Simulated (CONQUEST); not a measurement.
Density-of-states run, with input and output: Ag

System: Ag (slab, 6 atoms in the cell).
Method: Kohn-Sham DFT of a periodic cell, PBE with D2, PseudoDojo NC PBE, no spin polarisation (CONQUEST 1.3).

The structure derives from an entry of the Crystallography Open Database. It belongs to a series of runs on one base structure; here: the (1 0 0) slab of Ag, cut from the database cell, not relaxed.

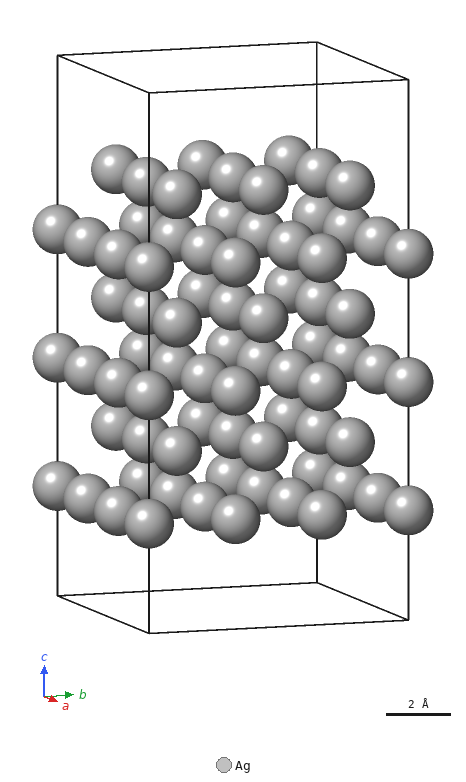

The structure (spheres-only view of the 3 × 3 repeat of the cell, with the vacuum cut short, seen slightly off an axis).

### Input file
```
IO.Title Ag
IO.Coordinates coords.dat
IO.FractionalAtomicCoords F
IO.Iprint 2
IO.Iprint_init 1
General.NumberOfSpecies 1
General.PseudopotentialType hamann
General.DistanceUnits A
General.DFT_D2 T
AtomMove.TypeOfRun static
AtomMove.FullStress T
Grid.GridCutoff 120
DM.SolutionMethod diagon
Diag.MPMesh T
Diag.GammaCentred T
Diag.MPMeshX 8
Diag.MPMeshY 8
Diag.MPMeshZ 1
Diag.kT 0.00183747
minE.SCTolerance 1e-6
SC.MaxIters 100
IO.AtomChargeOutput T
SC.KerkerPreCondition T
SC.KerkerFactor 0.3
SC.LinearMixingFactor 0.3
IO.writeDOS T
IO.write_proj_DOS T
%block ChemicalSpeciesLabel
1 107.870 Ag
%endblock
```

Run as:
```bash
Conquest, then PostProcessCQ with the Process lines added to Conquest_input
```

### Output
```
Simulation cell dimensions:     2.8894 A  x     2.8894 A  x    25.2155 A

      Atomic coordinates (A )
         Atom         X         Y         Z  Species
            1    2.7301    2.7301   33.4774        1
            2    0.0000    0.0000   29.6165        1
            3    2.7301    2.7301   25.7556        1
            4    0.0000    0.0000   21.8947        1
            5    2.7301    2.7301   18.0338        1
            6    0.0000    0.0000   14.1729        1

         Monkhorst-Pack mesh:   8 x   8 x   1 gamma-centred
        This calculation includes non-local pseudopotentials,
         with a maximum core radius of      7.33347369

    Job title: Ag
    Job to be run: static calculation

    Ground state search:
      Support functions represented with PAO basis
      1:1 PAO to SF mapping
      Non-spin-polarised electrons
      Solving for the K matrix using diagonalisation
      Using Fermi-Dirac smearing

    Integration grid size:     32 x   32 x  240

    Integration grid spacing:  0.090 A  x 0.090 A  x 0.105 A

    Number of species:  1
    --------------------------------------------------------
    |   #  mass (au)  Charge (e)  SF Rad (A )  NSF  Label  |
    --------------------------------------------------------
    |   1    107.870      19.000        3.992   19  Ag     |
    --------------------------------------------------------
          SCF tolerance:                 0.00000100
          SCF iterations:               100

    The functional used will be GGA PBE96

           radial cut-off to be used is taken to be max PAO cut-off radius for this species:    7.333474

           greatest ang. mom. for making density from PAOs:  2
    Minimum blocs/proc is     3840. Maximum blocs/proc is     3840
    set_atom_dens: In set_atomic_density, electrons :     114.000000000000
 matrix_size & matrix_size_padH =          114         114

    Screened ion int: energy:    -770.401639084858 Ha

    new_SC_potl: Starting.  Tolerance:  0.10000E-05

    PulayMixSC: Starting Pulay mixing, A_up =  0.300 A_dn =  0.300
    PulayMixSC: Spin non-polarised calculation.
    PulayMixSC: with Kerker preconditioning, q0 =  0.300
          Harris-Foulkes Energy            :      -930.190024828646870 Ha
          GroundState Energy (E-(1/2)TS)   :      -930.190563552085678 Ha
          Free Energy (E-TS)               :      -930.191102275524372 Ha
          DFT Total Energy                 :      -930.050152108234556 Ha
          Total number of electrons        :       114.000000000002160
    PulayMixSC: Pulay iteration     1 residual:              0.16374E-02
          Harris-Foulkes Energy            :      -930.161565166241758 Ha
          GroundState Energy (E-(1/2)TS)   :      -930.162083953937554 Ha
          Free Energy (E-TS)               :      -930.162602741633350 Ha
          DFT Total Energy                 :      -930.088996281436152 Ha
          Total number of electrons        :       114.000026092485101
    PulayMixSC: Pulay iteration     2 residual:              0.11686E-02
          Harris-Foulkes Energy            :      -930.130392392597287 Ha
          GroundState Energy (E-(1/2)TS)   :      -930.130815995409080 Ha
          Free Energy (E-TS)               :      -930.131239598220759 Ha
          DFT Total Energy                 :      -930.125900904693935 Ha
          Total number of electrons        :       114.000084727214812
    PulayMixSC: Pulay iteration     3 residual:              0.29796E-03
          Harris-Foulkes Energy            :      -930.130015771914714 Ha
          GroundState Energy (E-(1/2)TS)   :      -930.130414071592668 Ha
          Free Energy (E-TS)               :      -930.130812371270736 Ha
          DFT Total Energy                 :      -930.127405808113394 Ha
          Total number of electrons        :       114.000093457745706
    PulayMixSC: Pulay iteration     4 residual:              0.14984E-03
          Harris-Foulkes Energy            :      -930.129700778191932 Ha
          GroundState Energy (E-(1/2)TS)   :      -930.130114939670307 Ha
          Free Energy (E-TS)               :      -930.130529101148682 Ha
          DFT Total Energy                 :      -930.128395422301423 Ha
          Total number of electrons        :       114.000083954498592
    PulayMixSC: Pulay iteration     5 residual:              0.65796E-04
          Harris-Foulkes Energy            :      -930.129677640067825 Ha
          GroundState Energy (E-(1/2)TS)   :      -930.130088104913852 Ha
          Free Energy (E-TS)               :      -930.130498569759880 Ha
          DFT Total Energy                 :      -930.129143271600583 Ha
          Total number of electrons        :       114.000087898466532
    PulayMixSC: Pulay iteration     6 residual:              0.30327E-04
          Harris-Foulkes Energy            :      -930.129679154064092 Ha
          GroundState Energy (E-(1/2)TS)   :      -930.130089686039241 Ha
          Free Energy (E-TS)               :      -930.130500218014504 Ha
          DFT Total Energy                 :      -930.129320758880226 Ha
          Total number of electrons        :       114.000087105913352
    PulayMixSC: Pulay iteration     7 residual:              0.30608E-04
          Harris-Foulkes Energy            :      -930.129647796285667 Ha
          GroundState Energy (E-(1/2)TS)   :      -930.130062510886546 Ha
          Free Energy (E-TS)               :      -930.130477225487425 Ha
          DFT Total Energy                 :      -930.129536115597944 Ha
          Total number of electrons        :       114.000083320883192
    PulayMixSC: Pulay iteration     8 residual:              0.77173E-05
          Harris-Foulkes Energy            :      -930.129646599593002 Ha
          GroundState Energy (E-(1/2)TS)   :      -930.130061592483116 Ha
          Free Energy (E-TS)               :      -930.130476585373344 Ha
          DFT Total Energy                 :      -930.129554063169280 Ha
          Total number of electrons        :       114.000083376695571
    PulayMixSC: Pulay iteration     9 residual:              0.66684E-05
          Harris-Foulkes Energy            :      -930.129644531952522 Ha
          GroundState Energy (E-(1/2)TS)   :      -930.130059977292035 Ha
          Free Energy (E-TS)               :      -930.130475422631434 Ha
          DFT Total Energy                 :      -930.129579902445698 Ha
          Total number of electrons        :       114.000083528964325
    PulayMixSC: Pulay iteration    10 residual:              0.54305E-05
          Harris-Foulkes Energy            :      -930.129639976905423 Ha
          GroundState Energy (E-(1/2)TS)   :      -930.130056056459580 Ha
          Free Energy (E-TS)               :      -930.130472136013736 Ha
          DFT Total Energy                 :      -930.129610879944039 Ha
          Total number of electrons        :       114.000086386166330
    PulayMixSC: Pulay iteration    11 residual:              0.33726E-05
          Harris-Foulkes Energy            :      -930.129636738786644 Ha
          GroundState Energy (E-(1/2)TS)   :      -930.130053102352917 Ha
          Free Energy (E-TS)               :      -930.130469465919077 Ha
          DFT Total Energy                 :      -930.129622296605135 Ha
          Total number of electrons        :       114.000086800855385
    PulayMixSC: Pulay iteration    12 residual:              0.28374E-05
          Harris-Foulkes Energy            :      -930.129634427793576 Ha
          GroundState Energy (E-(1/2)TS)   :      -930.130050907471627 Ha
          Free Energy (E-TS)               :      -930.130467387149679 Ha
          DFT Total Energy                 :      -930.129626533657529 Ha
          Total number of electrons        :       114.000083078274500
    PulayMixSC: Pulay iteration    13 residual:              0.22835E-05
          Harris-Foulkes Energy            :      -930.129633558264572 Ha
          GroundState Energy (E-(1/2)TS)   :      -930.130050067014508 Ha
          Free Energy (E-TS)               :      -930.130466575764444 Ha
          DFT Total Energy                 :      -930.129627534474935 Ha
          Total number of electrons        :       114.000082377089768
    PulayMixSC: Pulay iteration    14 residual:              0.21154E-05
          Harris-Foulkes Energy            :      -930.129630742252061 Ha
          GroundState Energy (E-(1/2)TS)   :      -930.130047377124697 Ha
          Free Energy (E-TS)               :      -930.130464011997333 Ha
          DFT Total Energy                 :      -930.129631751114289 Ha
          Total number of electrons        :       114.000082500358005
    PulayMixSC: Pulay iteration    15 residual:              0.15998E-05
          Harris-Foulkes Energy            :      -930.129629885939266 Ha
          GroundState Energy (E-(1/2)TS)   :      -930.130046329913853 Ha
          Free Energy (E-TS)               :      -930.130462773888326 Ha
          DFT Total Energy                 :      -930.129633409181565 Ha
          Total number of electrons        :       114.000087678896833
    PulayMixSC: Pulay iteration    16 residual:              0.13273E-05
          Harris-Foulkes Energy            :      -930.129629375426362 Ha
          GroundState Energy (E-(1/2)TS)   :      -930.130045754639923 Ha
          Free Energy (E-TS)               :      -930.130462133853598 Ha
          DFT Total Energy                 :      -930.129633458021317 Ha
          Total number of electrons        :       114.000088150299362
    PulayMixSC: Pulay iteration    17 residual:              0.12550E-05
          Harris-Foulkes Energy            :      -930.129629031703871 Ha
          GroundState Energy (E-(1/2)TS)   :      -930.130045154072263 Ha
          Free Energy (E-TS)               :      -930.130461276440542 Ha
          DFT Total Energy                 :      -930.129635201744691 Ha
          Total number of electrons        :       114.000079888175037
    PulayMixSC: Pulay iteration    18 residual:              0.98469E-06
    PulayMixSC: Reached SCF tolerance of  0.98469E-06 after     18 iterations
      | Number of electrons      =       114.000080
      |* band energy as 2Tr[K.H] =      -142.324259662388499 Ha
      |  screened ion-ion energy =      -770.401639084857607 Ha
      |  Ha correction           =         5.390511958617635 Ha
      |  XC correction           =       -22.692990369315932 Ha
      | GS Energy as E-(1/2)TS   =      -930.130045154072263 Ha
      | Free Energy as E-TS      =      -930.130461276440542 Ha
      |* Harris-Foulkes energy   =      -930.129629031703871 Ha
      |* DFT total energy        =      -930.129635201744691 Ha
      |  estimated accuracy      =         0.000006170040820 Ha
    get_E_and_F: Change in energy during last step of electronic optimisation:  0.34372E-06

    BIBLIOGRAPHY: Please consider citing the following references in the conquest.bib file

    CONQUEST:         Bowler2002pt, Miyazaki2004, Nakata2020
    Basis:            Bowler2019
    DM:               Bowler:2006xr
    Pseudopotentials: Hamann2013, Bowler2019
    XC functional:    Perdew1996
```

### File coords.dat
```
    2.8893797290     0.0000000000     0.0000000000
    0.0000000000     2.8893797290     0.0000000000
    0.0000000000     0.0000000000    25.2155000000
6
  1.4446898645   1.4446898645  17.7154999952 1 T T T
  0.0000000000   0.0000000000  15.6724000123 1 T T T
  1.4446898645   1.4446898645  13.6293000041 1 T T T
  0.0000000000   0.0000000000  11.5861999959 1 T T T
  1.4446898645   1.4446898645   9.5430999877 1 T T T
  0.0000000000   0.0000000000   7.5000000048 1 T T T
```

### File PostProcessCQ.log
```
CONQUEST charge density conversion and STM image simulation

D. R. Bowler (UCL) and A. Nakata (NIMS)

  Creating projected density of states (pDOS); also generating DOS

  Calculating density of states (DOS)
    Reading k-points from eigenvalues file, not setting from input file
    Fermi level:     -0.15264 Ha   (=    -4.154 eV)
  Reading bands between   -0.100E+13Ha and    0.100E+13Ha
  Bands     1 to   114 were written out by CONQUEST
  DOS lower limit set by user:     -0.60260 Ha
  DOS upper limit set by user:      0.19740 Ha
  Sigma set by user:     0.002000 Ha
  Dividing DOS into   401 bins of width     0.002040 Ha
 iDOS_low is    24.000000000000000
  DOS between      -0.611 Ha and Ef integrates to       66.000 electrons
  DOS between      -0.611 Ha and       0.205 Ha integrates to       85.042 electrons

  Calculating projected density of states (DOS)
    Resolving in l
    Producing pDOS for all atoms in cell
  Opening block file: hilbert_make_blk.dat
  Original run on        1 processors
  Results of integrating pDOS between      -0.611 and       0.205 Ha (electrons per atom).
       Atom       Total        l=0        l=1        l=2
          1      10.992      0.721      0.432      9.838
          2      11.008      0.564      0.612      9.831
          3      11.000      0.572      0.613      9.816
          4      11.000      0.572      0.613      9.816
          5      11.008      0.564      0.612      9.831
          6      10.992      0.721      0.432      9.838
  Integrated pDOS:      66.000 electrons
```

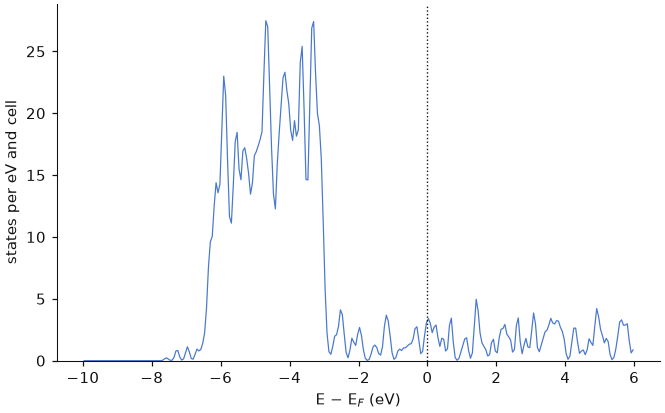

Density of states from the levels on the mesh of the run, whose fine structure reflects that mesh, with energies from the Fermi level of the run. At the top of the window the curve may fall because the computed bands end.

### Summary

```tsv
quantity	value
outcome	converged
electrons treated	114
free energy	−25310.1392 eV
Fermi energy of the self-consistent step	−4.154 eV
gap on the k-point mesh	none (metallic)
hardware	1 thread of AMD EPYC (Zen 3), 189 GiB of memory available, shared host
wall time	4.2 min
peak memory	1.1 GiB
```

### Notes

Points of doubt noted for this run: output prints bohr positions as angstrom.
